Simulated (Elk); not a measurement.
## How all numerical settings together moves the magnetism of NaVSe2

One start of NaVSe2 is run at each rung of all numerical settings together.

Program: Elk 11.2.3 (patched build). Level of theory: LDA (Perdew-Wang); all-electron APW+lo, Dirac cores, scalar-relativistic bands. Results are calculated unless marked as measured.

## (1) The starting structure

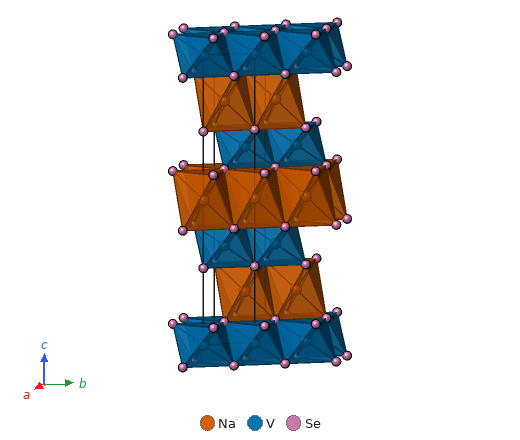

Start, viewed slightly off an axis; sodium orange, vanadium blue, selenium pink. 1×2×1 cells are drawn. This picture shows the conventional cell, with its axes. Some periodic images of atoms are drawn too.

Structure file:

```cif
data_structure
_symmetry_space_group_name_H-M 'R-3m:H'
_symmetry_Int_Tables_number 166
_cell_length_a 3.7631
_cell_length_b 3.7631
_cell_length_c 20.3116
_cell_angle_alpha 90.000
_cell_angle_beta 90.000
_cell_angle_gamma 120.000
_cell_volume 249.09
loop_
_atom_site_label
_atom_site_type_symbol
_atom_site_symmetry_multiplicity
_atom_site_Wyckoff_symbol
_atom_site_fract_x
_atom_site_fract_y
_atom_site_fract_z
_atom_site_occupancy
Na1 Na 3 b 0.66667 0.33333 0.83333 1
V1 V 3 a 0.00000 0.00000 0.00000 1
Se1 Se 6 c 0.33333 0.66667 0.93055 1
```

The cell comes from a database of computed structures and need not be the stable phase.

## (2) Rung 1 (rgkmax 5, mesh 4×4×4), start ferro +

Several settings change at once from rung to rung, from a quick look to a careful run; the headings and inputs name them.

The last three numbers of an atom's line are a seed field in its sphere. It points against the wanted moment and shrinks by the factor reducebf each loop.

The input, elk.in:

```
tasks
  0

xctype
  3

rgkmax
  5.0

nempty
  4

swidth
  0.005

reducebf
  0.6

epsengy
  1e-05

maxscl
  100

lmaxi
  2

nrmtscf
  0.5

lmaxapw
  6

lmaxo
  4

gmaxvr
  10.0

spinpol
  .true.

sppath
  './'

avec
  3.55557126258 2.05281002567 12.79447547608
  -3.55557126258 2.05281002567 12.79447547608
  0.00000000000 -4.10562005116 12.79447547608

atoms
  3
  'Na.in'
  1
  0.5000000000 0.5000000000 0.5000000000   0.000000 0.000000 0.000000
  'V.in'
  1
  0.0000000000 0.0000000000 0.0000000000   0.000000 0.000000 -0.150000
  'Se.in'
  2
  0.2638869000 0.2638869000 0.2638869000   0.000000 0.000000 0.000000
  0.7361131000 0.7361131000 0.7361131000   0.000000 0.000000 0.000000

ngridk
  4 4 4
```

On the command line:

```
$ OMP_NUM_THREADS=2 elk
```

Numbers of over 12 decimals in the logs are rounded to 6 here.

The program printed:

```text
Warning(init1): few empty states an atom for a second variation :    4.000000000
 they are its basis, with spin, DFT+U, afieldc (12 by default), in Hartree-Fock and RDMFT; 30 and more for pressures

--- INFO.OUT ---
┌─────────────────────────┐
│ Elk code version 11.2.3 │
└─────────────────────────┘

All units are atomic (Hartree, Bohr, etc.)

┌─────────────────────────────────────────────────┐
│ Ground-state run starting from atomic densities │
└─────────────────────────────────────────────────┘

Lattice vectors :
   3.555571263       2.052810026       12.79447548
  -3.555571263       2.052810026       12.79447548
   0.000000000      -4.105620051       12.79447548

Species : 1 (Na)
 parameters loaded from : Na.in
 name : sodium
 nuclear charge    :   -11.00000000
 electronic charge :    11.00000000
 atomic mass :    41907.78703
 muffin-tin radius :    2.200000000
 number of radial points in muffin-tin :    197
 inner part over the whole radius :   0.9716655643E-02
 number on inner part of muffin-tin    :    134
 approximate nuclear radius :   0.5574345702E-04
 number of mesh points to nuclear radius :     53
 atomic positions (lattice), magnetic fields (Cartesian) :
  1 :   0.00000000  0.00000000  0.00000000    0.00000000  0.00000000  0.00000000

Species : 2 (V)
 parameters loaded from : V.in
 name : vanadium
 nuclear charge    :   -23.00000000
 electronic charge :    23.00000000
 atomic mass :    92860.67382
 muffin-tin radius :    2.400000000
 number of radial points in muffin-tin :    249
 inner part over the whole radius :   0.9875975945E-02
 number on inner part of muffin-tin    :    172
 approximate nuclear radius :   0.6897515165E-04
 number of mesh points to nuclear radius :     75
 atomic positions (lattice), magnetic fields (Cartesian) :
  1 :   0.50000000  0.50000000  0.50000000    0.00000000  0.00000000 -0.15000000

Species : 3 (Se)
 parameters loaded from : Se.in
 name : selenium
 nuclear charge    :   -34.00000000
 electronic charge :    34.00000000
 atomic mass :    143935.2749
 muffin-tin radius :    2.400000000
 number of radial points in muffin-tin :    249
 inner part over the whole radius :   0.9876750238E-02
 number on inner part of muffin-tin    :    173
 approximate nuclear radius :   0.7785908700E-04
 number of mesh points to nuclear radius :     79
 atomic positions (lattice), magnetic fields (Cartesian) :
  1 :  -0.23611310 -0.23611310 -0.23611310    0.00000000  0.00000000  0.00000000
  2 :   0.23611310  0.23611310  0.23611310    0.00000000  0.00000000  0.00000000

Total number of atoms per unit cell :    4
Total muffin-tin volume :    218.3197455
 ratio of muffin-tin to unit cell volume :   0.3896378446

Spin treatment :
 spin-polarised
 global magnetic field (Cartesian) :    0.000000000       0.000000000       0.000000000
 collinear magnetisation in z-direction

Number of Bravais lattice symmetries :   12
Number of crystal symmetries         :   12
Crystal has inversion symmetry
Real symmetric eigensolver will be used

k-point grid :      4     4     4
k-point offset :    0.000000000       0.000000000       0.000000000
k-point set is reduced with full crystal symmetry group
Total number of k-points :       13

Muffin-tin radius times maximum |G+k| :    5.000000000
 using average radius
Maximum |G+k| for APW functions       :    2.127659574
Maximum (1/2)|G+k|²                   :    2.263467632
Maximum |G| for potential and density :    10.00000000
Constant for pseudocharge density :    6
 order of it for each species :   11  11  11
 order of it for pair densities of each species (exact exchange by exxq0 0: 11) :    4   4   4
Radial integration step length :    1

G-vector grid sizes :     45    45    45
Number of G-vectors :     9473

Maximum angular momentum used for
 APW functions            :    6
 outer part of muffin-tin :    4
 inner part of muffin-tin :    2

Number of empty states         :     16
Total number of valence states :     88
Total number of core states    :     48

Third-order local-orbitals added for an l without core states : T
Total number of local-orbitals :     69

Exchange-correlation functional :      3     0     0
 Perdew-Wang/Ceperley-Alder, Phys. Rev. B 45, 13244 (1992)
 gradient requirement :    0
 local density approximation (LDA)

Smearing type :    3
 Fermi-Dirac
Smearing width :   0.5000000000E-02
Effective electronic temperature (K) :    1578.875124

Mixing type :    3
 Broyden mixing, J. Phys. A: Math. Gen. 17, L317 (1984)

Kohn-Sham potential initialised from atomic data

┌──────────────────────────────┐
│ Self-consistent loop started │
└──────────────────────────────┘

┌─────────────────┐
│ Loop number : 1 │
└─────────────────┘

Energies :
 Fermi                       :     0.78713900666353E-01
 sum of occupied eigenvalues :     -3457.9243798464
 electron kinetic            :      6085.7916222744
 core electron kinetic       :      5534.9501493462
 Coulomb                     :     -11822.715060958
 Coulomb potential           :     -9235.6975542348
 nuclear-nuclear             :     -722.47914465856
 electron-nuclear            :     -12983.348546485
 Hartree                     :      1883.1126301860
 Madelung                    :     -7204.8662838404
 xc potential                :     -307.94852309998
 xc effective B-field        :    -0.62057788654882E-01
 external B-field            :      0.000000
 exchange                    :     -217.92401291410
 correlation                 :     -8.878326
 electron entropic           :    -0.71208890721509E-02
 total energy                :     -5963.7328982562
 (external B-field energy excluded from total)

Density of states at Fermi energy :    95.39317989
 (states/Hartree/unit cell)

Estimated indirect band gap :   0.1235020285E-03
 from k-point 12 to k-point 4
Estimated direct band gap   :   0.4759823885E-02
 at k-point 10

Charges :
 core                        :    48.00000000
 valence                     :    54.00000000
 interstitial                :    5.421347253
 muffin-tins (core leakage)
  species : 1 (Na)
   atom 1                    :    10.01586819     ( -0.2150173890E-04)
  species : 2 (V)
   atom 1                    :    21.28420916     ( -0.4747762689E-04)
  species : 3 (Se)
   atom 1                    :    32.63928770     ( -0.2848216963E-04)
   atom 2                    :    32.63928770     ( -0.2848216963E-04)
 total in muffin-tins        :    96.57865275
 total calculated charge     :    101.9973272
 total charge                :    102.0000000
 error                       :   0.2672830728E-02

Moments :
 interstitial                :   0.2437001306
 muffin-tins
  species : 1 (Na)
   atom 1                    :  -0.5476927434E-03
  species : 2 (V)
   atom 1                    :    1.818907915
  species : 3 (Se)
   atom 1                    :  -0.4819599573E-01
   atom 2                    :  -0.4819599573E-01
 total in muffin-tins        :    1.721968231
 total moment                :    1.965668361

[... earlier loops left out ...]

┌──────────────────┐
│ Loop number : 17 │
└──────────────────┘

Energies :
 Fermi                       :     0.153953
 sum of occupied eigenvalues :     -3450.4945747773
 electron kinetic            :      6086.9987530033
 core electron kinetic       :      5535.2104776327
 Coulomb                     :     -11823.426184844
 Coulomb potential           :     -9237.1070654238
 nuclear-nuclear             :     -722.47914465856
 electron-nuclear            :     -12983.265250889
 Hartree                     :      1882.3182107031
 Madelung                    :     -7204.8726521324
 xc potential                :     -300.32408069212
 xc effective B-field        :    -0.62181126638619E-01
 external B-field            :      0.000000
 exchange                    :     -217.96956689040
 correlation                 :     -8.878546
 electron entropic           :    -0.70710331728214E-02
 total energy                :     -5963.2826160049
 (external B-field energy excluded from total)

Density of states at Fermi energy :    93.97508204
 (states/Hartree/unit cell)

Estimated indirect band gap :   0.3171299576E-02
 from k-point 4 to k-point 3
Estimated direct band gap   :   0.3806973962E-02
 at k-point 12

Charges :
 core                        :    48.00000000
 valence                     :    54.00000000
 interstitial                :    5.507736517
 muffin-tins (core leakage)
  species : 1 (Na)
   atom 1                    :    10.04257576     ( -0.2150173640E-04)
  species : 2 (V)
   atom 1                    :    21.36175131     ( -0.4747762514E-04)
  species : 3 (Se)
   atom 1                    :    32.54396821     ( -0.2952357935E-04)
   atom 2                    :    32.54396821     ( -0.2952357935E-04)
 total in muffin-tins        :    96.49226348
 total calculated charge     :    101.9973369
 total charge                :    102.0000000
 error                       :   0.2663101523E-02

Moments :
 interstitial                :   0.2533918415
 muffin-tins
  species : 1 (Na)
   atom 1                    :  -0.2627681968E-03
  species : 2 (V)
   atom 1                    :    1.804569902
  species : 3 (Se)
   atom 1                    :  -0.4469387728E-01
   atom 2                    :  -0.4469387728E-01
 total in muffin-tins        :    1.714919379
 total moment                :    1.968311221

┌──────────────────────────────┐
│ Self-consistent loop stopped │
└──────────────────────────────┘

Wrote STATE.OUT
```

Elapsed: 12 s, on 2 threads of Arm Neoverse V1, shared host; peak memory 0.07 GiB.

Spin moment in the muffin-tin sphere by atom:

```tsv
atom	spin moment in the muffin-tin sphere (μB)
Na1	0.00
V2	1.80
Se3	-0.04
Se4	-0.04
```

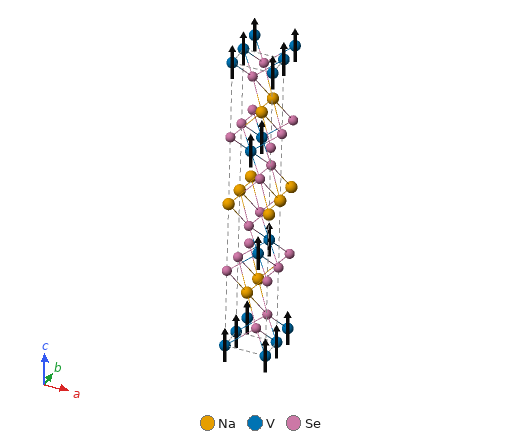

Spin moment in the muffin-tin sphere as arrows, the longest 1.80 μB. Up and down stand for the sign. Arrows give size and sign along the axis of quantisation, drawn up and down the page. Bonds to atoms that aren't drawn are left out. 1×2×1 conventional cells are drawn. Some periodic images of atoms are drawn too.

This step gave:

```yaml
magnetization: 1.968 μB
final_state: ferromagnetic
```

After 17 cycles the largest moment stands at 1.80 μB.

## (3) Rung 2 (rgkmax 6, mesh 4×4×4), start ferro +

elk.in: that of step 2 with these lines changed.

```diff
@@ -7,6 +7,6 @@
 rgkmax
-  5.0
+  6.0
 
 nempty
-  4
+  6
 
@@ -34,6 +34,6 @@
 lmaxo
-  4
+  6
 
 gmaxvr
-  10.0
+  12.0
```

On the command line:

```
$ OMP_NUM_THREADS=2 elk
```

The program printed:

```text
Warning(init1): few empty states an atom for a second variation :    6.000000000
 they are its basis, with spin, DFT+U, afieldc (12 by default), in Hartree-Fock and RDMFT; 30 and more for pressures

--- INFO.OUT ---
┌─────────────────────────┐
│ Elk code version 11.2.3 │
└─────────────────────────┘

All units are atomic (Hartree, Bohr, etc.)

┌─────────────────────────────────────────────────┐
│ Ground-state run starting from atomic densities │
└─────────────────────────────────────────────────┘

Lattice vectors :
   3.555571263       2.052810026       12.79447548
  -3.555571263       2.052810026       12.79447548
   0.000000000      -4.105620051       12.79447548

Species : 1 (Na)
 muffin-tin radius :    2.200000000
 atomic positions (lattice), magnetic fields (Cartesian) :
  1 :   0.00000000  0.00000000  0.00000000    0.00000000  0.00000000  0.00000000

Species : 2 (V)
 muffin-tin radius :    2.400000000
 atomic positions (lattice), magnetic fields (Cartesian) :
  1 :   0.50000000  0.50000000  0.50000000    0.00000000  0.00000000 -0.15000000

Species : 3 (Se)
 muffin-tin radius :    2.400000000
 atomic positions (lattice), magnetic fields (Cartesian) :
  1 :  -0.23611310 -0.23611310 -0.23611310    0.00000000  0.00000000  0.00000000
  2 :   0.23611310  0.23611310  0.23611310    0.00000000  0.00000000  0.00000000

Total number of atoms per unit cell :    4
Total muffin-tin volume :    218.3197455
 ratio of muffin-tin to unit cell volume :   0.3896378446

Spin treatment :
 spin-polarised
 global magnetic field (Cartesian) :    0.000000000       0.000000000       0.000000000
 collinear magnetisation in z-direction

Number of Bravais lattice symmetries :   12
Number of crystal symmetries         :   12
[...]
Coulomb potential           :     -9235.4628688523
 nuclear-nuclear             :     -722.47914495993
 electron-nuclear            :     -12983.202630744
 Hartree                     :      1882.4064673245
 Madelung                    :     -7205.5438739532
 xc potential                :     -300.31280563146
 xc effective B-field        :    -0.65323340235722E-01
 external B-field            :      0.000000
 exchange                    :     -217.96331782921
 correlation                 :     -8.878507
 electron entropic           :    -0.68142998661216E-02
 total energy                :     -5963.3840308383
 (external B-field energy excluded from total)

Density of states at Fermi energy :    89.91460711
 (states/Hartree/unit cell)

Estimated indirect band gap :   0.3321693014E-03
 from k-point 7 to k-point 4
Estimated direct band gap   :   0.6342800930E-02
 at k-point 5

Charges :
 core                        :    48.00000000
 valence                     :    54.00000000
 interstitial                :    5.373648378
 muffin-tins (core leakage)
  species : 1 (Na)
   atom 1                    :    10.05283048     ( -0.2150173641E-04)
  species : 2 (V)
   atom 1                    :    21.42335290     ( -0.4747761276E-04)
  species : 3 (Se)
   atom 1                    :    32.57508412     ( -0.2959123434E-04)
   atom 2                    :    32.57508412     ( -0.2959123434E-04)
 total in muffin-tins        :    96.62635162
 total calculated charge     :    101.9993798
 total charge                :    102.0000000
 error                       :   0.6202242070E-03

Moments :
 interstitial                :   0.2290801475
 muffin-tins
  species : 1 (Na)
   atom 1                    :  -0.9271196286E-03
  species : 2 (V)
   atom 1                    :    1.869676385
  species : 3 (Se)
   atom 1                    :  -0.5534208376E-01
   atom 2                    :  -0.5534208376E-01
 total in muffin-tins        :    1.758065098
 total moment                :    1.987145245

┌──────────────────────────────┐
│ Self-consistent loop stopped │
└──────────────────────────────┘

Wrote STATE.OUT
```

Wall time 29 s (2 threads); peak memory 0.11 GiB; 51 s of CPU time.

Spin moment in the muffin-tin sphere by atom:

```tsv
atom	spin moment in the muffin-tin sphere (μB)
Na1	0.00
V2	1.87
Se3	-0.06
Se4	-0.06
```

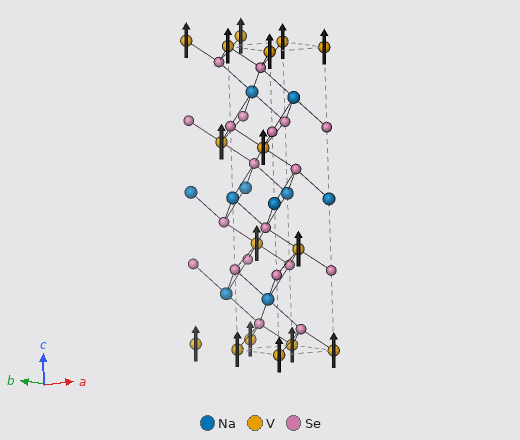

Spin moment in the muffin-tin sphere as arrows, the longest 1.87 μB. Up and down stand for the sign. Arrows give size and sign along the axis of quantisation, drawn up and down the page. Bonds to atoms that aren't drawn are left out. 1×2×1 conventional cells are drawn. Some periodic images of atoms are drawn too.

Numbers from this step:

| Item | Value |
| --- | --- |
| magnetization | 1.987 μB |
| final state | ferromagnetic |

The largest moment moves by +0.07 μB from rung 1, at 2.6 times its CPU time.

(Part 1 of 2 ends here.)

[Logs and program files are shortened in this print: banners, set-up blocks, solver, clock and traceback lines can be left out without a mark of their own.]

[Logs are printed without paths, hosts, clocks, repeated set-up lines and the standing remarks that a program may print on its own settings, such as how far it seeks lower states.]

[Hosts, paths, dates, database ids (printed as entryN), source tags and the programs' standing remarks are cut or masked in the printed files.]

[Where a cell is said to come from a database of computed structures, the database is the Materials Project.]
